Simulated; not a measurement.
## SnF4: 6 runs along one coordinate

System: SnF4 (5 atoms in the cell).
Method: DFT r2SCAN, scalar-relativistic, plane waves, PAW, no spin polarisation.

The 6 runs differ only in the geometry, by a strain of the cell at fixed fractional positions. Against run 4, the strain is εxx = η. The structure derives from an entry of the Crystallography Open Database.

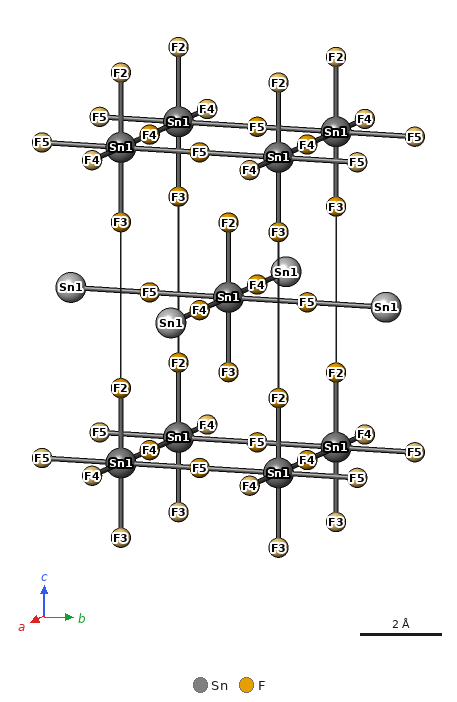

Figure 1. The structure of run 4 (ball-and-stick view of the cell 2 times as large as that of the calculation, set on its symmetry axes, seen slightly off an axis; neighbours outside the cell are drawn fainter; atoms are numbered from 1 in the order of the input). An atom can appear more than once, as a periodic image.

### Input of run 4
```yaml
crystal:
  lattice:
    - [-2.08575, 2.025, 3.965]
    - [2.08575, -2.025, 3.965]
    - [2.08575, 2.025, -3.965]
  atoms:
    - { symbol: Sn, position: [0.0, 0.0, 0.0] }
    - { symbol: F, position: [0.237, 0.237, 0.0] }
    - { symbol: F, position: [0.763, 0.763, 0.0] }
    - { symbol: F, position: [0.5, 0.0, 0.5] }
    - { symbol: F, position: [0.0, 0.5, 0.5] }
basis:
  ecutwfc: 500
kpoints:
  mp_grid: { grid: [8, 8, 8] }
hamiltonian:
  xc: r2scan
scf:
  occupations: { method: gaussian, width: 0.05 }
output:
  forces: true
  stress: true
  eigenvalues: true
```

Command:
```bash
dft run input.yaml --threads 1 --pin off --max-ram 2560MiB --backend cpu --events-out ev --progress --plain --runs-dir out
```

Run 5 differs from it as follows:
```diff
-    - [-2.08575, 2.025, 3.965]
-    - [2.08575, -2.025, 3.965]
-    - [2.08575, 2.025, -3.965]
+    - [-2.1313125, 2.025, 3.965]
+    - [2.1313125, -2.025, 3.965]
+    - [2.1313125, 2.025, -3.965]
```

### Results, with one run withheld

```csv
run,strain parameter η (%),"free energy per atom, from the lowest run given (meV)",pressure (GPa),gap on the mesh (eV)
1,−8.7379,69.09,12.00,4.51
2,−4.3689,5.87,4.11,4.36
3,−1.4563,0.00,0.44,4.28
4,0.0000,5.08,−1.02,4.24
5,2.1845,?,?,?
6,2.9126,27.62,−3.36,4.18
```

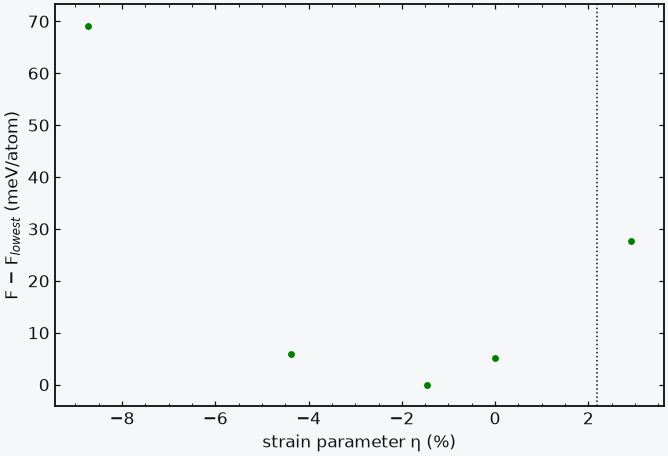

Figure 2. Free energy per atom of the runs given; the dotted line marks run 5.

Estimate the energy of run 5 from the others.

A cubic polynomial in the coordinate, fitted to the 5 runs given, misses them by at most 0.08 meV per atom. With x = η + 2.3301, it reads F = −0.78076 − 0.33451 x + 1.3454 x² − 0.047437 x³ (meV per atom). At run 5 it gives 20.77 meV per atom, and the run itself gives 20.63. The fit has its minimum at η = −2.2050 %. The gap on the mesh goes, without turning, from 4.51 eV in run 1 to 4.18 eV in run 6; run 5 has 4.20 eV. These are gaps of this functional on this mesh, which can miss the band edges; they aren't the measured gap.

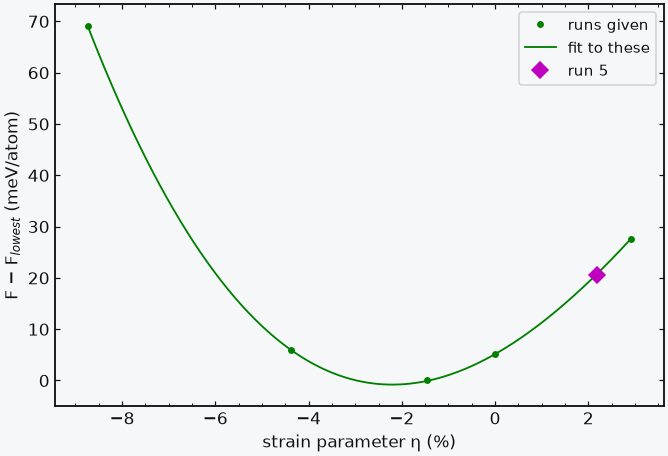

Figure 3. The fit and the withheld run.

### Output, shortened to warnings, some set-up lines, iterations and results (run 5)
```
Basis set: ecut = 500 eV, 1715 PW (Γ), exchange–correlation on 144×144×144 points (64 copies of the dense FFT grid, shifted against one another)
Symmetry: 8 space group operations
k-points: 95 of 512
Initial density: superposition of atomic densities (neutral atoms: chi_scale 0, normalization atom), corrected by the library's trained network
[...]
SCF iter   1: F=—  HF=-9279.026314 eV  |F-HF|=—  |Δ(HF+E_count)|=         —  Δρ=1.18e-2  dr2=8.46e-2  dr2_τ=1.52e-1  ethr=1.77e-3  ⟨swp⟩=6.1  Hψ=11940  notcnv=0
SCF iter   2: F=—  HF=-9279.067136 eV  |F-HF|=—  |Δ(HF+E_count)|=   4.08e-2  Δρ=7.53e-3  dr2=1.40e-2  dr2_τ=3.09e-3  ethr=2.01e-4  ⟨swp⟩=3.0  Hψ=6103  notcnv=0  defer=95
SCF iter   3: F=—  HF=-9279.064525 eV  |F-HF|=—  |Δ(HF+E_count)|=   2.61e-3  Δρ=2.60e-3  dr2=2.35e-3  dr2_τ=3.09e-4  ethr=3.34e-5  ⟨swp⟩=2.0  Hψ=4492  notcnv=0
SCF iter   4: F=—  HF=-9279.064335 eV  |F-HF|=—  |Δ(HF+E_count)|=   1.91e-4  Δρ=1.27e-3  dr2=7.04e-4  dr2_τ=6.16e-5  ethr=5.61e-6  ⟨swp⟩=2.1  Hψ=3326  notcnv=0
SCF iter   5: F=—  HF=-9279.064167 eV  |F-HF|=—  |Δ(HF+E_count)|=   1.68e-4  Δρ=1.88e-4  dr2=1.22e-5  dr2_τ=1.52e-6  ethr=1.68e-6  ⟨swp⟩=2.2  Hψ=3452  notcnv=0
SCF iter   6: F=—  HF=-9279.064167 eV  |F-HF|=—  |Δ(HF+E_count)|=   9.88e-8  Δρ=4.75e-5  dr2=6.67e-7  dr2_τ=1.31e-7  ethr=2.92e-8  ⟨swp⟩=2.4  Hψ=3950  notcnv=0
SCF iter   7: F=—  HF=-9279.064167 eV  |F-HF|=—  |Δ(HF+E_count)|=   1.88e-7  Δρ=1.82e-5  dr2=1.52e-7  dr2_τ=1.58e-8  ethr=2.38e-10  ⟨swp⟩=7.0  Hψ=11519  notcnv=0
SCF iter   8: F=-9279.064167 eV  HF=-9279.064167 eV  |F-HF|=8.37e-10  |Δ(HF+E_count)|=   2.17e-8  Δρ=4.03e-6  dr2=6.96e-9  dr2_τ=9.85e-10  ethr=2.38e-10  ⟨swp⟩=5.1  Hψ=8506  …
SCF 1 converged in 8 iterations: F = -9279.064167 eV  dr2 = 6.96e-9
SCF converged after 8 iterations
Free energy (F): -9279.064167 eV
Harris-Foulkes:  -9279.064167 eV  (|F-HF|=8.37e-10)
Internal energy: -9279.064167 eV  (E = F + TS)
E sigma→0 (E₀):  -9279.064167 eV
Fermi energy:    3.405462 eV
--- Per-component energies (eV) ---
  E_band       = -358.716013
  E_kinetic    = 1017.411177
  E_local      = -3531.326239  (includes V_loc(G=0)·N_el)
  E_nonlocal   = 262.118667
  E_hartree    = 1538.589646
  E_xc         = -685.015952
  E_vxc        = -560.866300  (∫ρ·V_xc dr)
  E_paw        = -4985.945037  (= ΣΔE_a)
  E_vpaw       = -663.617818  (= ΣTr[D̂ρ^β])
  E_aug_tail   = 0.004049  (compensation charges beyond the density's cutoff)
  E_vtau       = 40.381766  (kinetic-family band-sum trace: ∫τ·v_τ [+ j·A + Jᵃ·Aᵃ] dr)
  E_ewald      = -2895.510231
  E_core_change = 0.609754  (= ΣΔE_core)
  E_smearing   = -0.000000  (= −TS)
  E_closure    = 0.000000  (closes the sum)
  Σ components = -9279.064167   (vs F -9279.064167, Δ=0.00e0)
--- Forces (eV/Å), atoms counted from 1 ---
  atom   1  Sn     0.00000000     0.00000000     0.00000000
  atom   2  F     -0.00000000    -0.00000000     0.07931790
  atom   3  F      0.00000000     0.00000000    -0.07931790
  atom   4  F     -0.00000000    -0.00000000     0.00000000
  atom   5  F     -0.00000000     0.00000000     0.00000000
  max |Σ_I F_I| component: 1.08e-19 eV/Å
--- Stress (GPa, compression-positive) ---
      -10.791311       0.000000       0.000000
        0.000000       1.779639      -0.000000
        0.000000      -0.000000       0.494815
  P = ⅓ Tr σ = -2.8390 GPa (-28.390 kbar)
```

Cost: 6 timed runs behind this (r2SCAN single point; inputs of 5 atoms) needed 10 to 17 s of wall time each (median 11 s), on one thread of virtual AMD Turin (Zen 5). The hosts were shared with other jobs. The program was a development build.
